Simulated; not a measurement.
# Which axis? Three views of Mn₂Co₃Ge

Mn₂Co₃Ge (space group P6₃/mmc, No. 194), with a = 4.707 Å and c = 7.437 Å. Cell and atoms were relaxed with PBEsol.

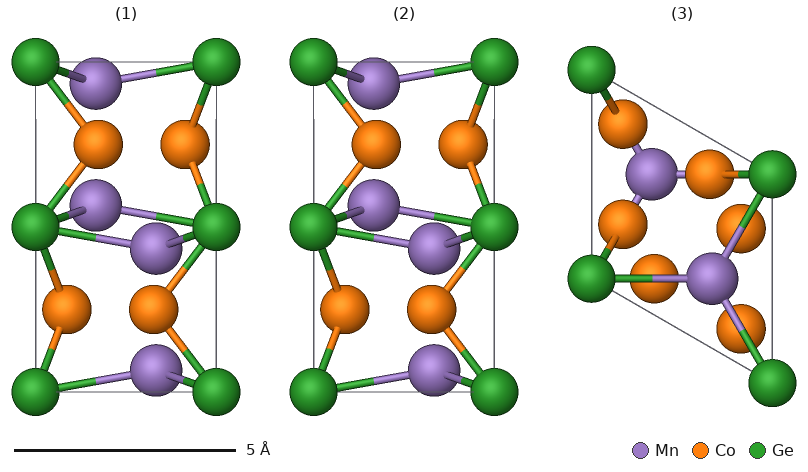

## Read from the plot

1. Which panel looks down c?

## Answers

1. Panel (3). Down c the outline of a hexagonal cell is a rhombus with angles of 60° and 120°, 4.71 Å on a side. The other two show rectangles of 4.08 by 7.44 Å, since a and b make an angle of 120° and so one of them is seen foreshortened.

Atoms that lie behind one another merge in such a view: the 22 balls drawn show at 14 places down a, 14 places down b and 12 places down c.

Run time: 5.4 min on 4 threads of Arm Neoverse V2, shared host (cell relaxation, PBEsol, spin-polarised, Mn2Co3Ge, 12 atoms, k-mesh 9×9×4, cutoff 420 eV).
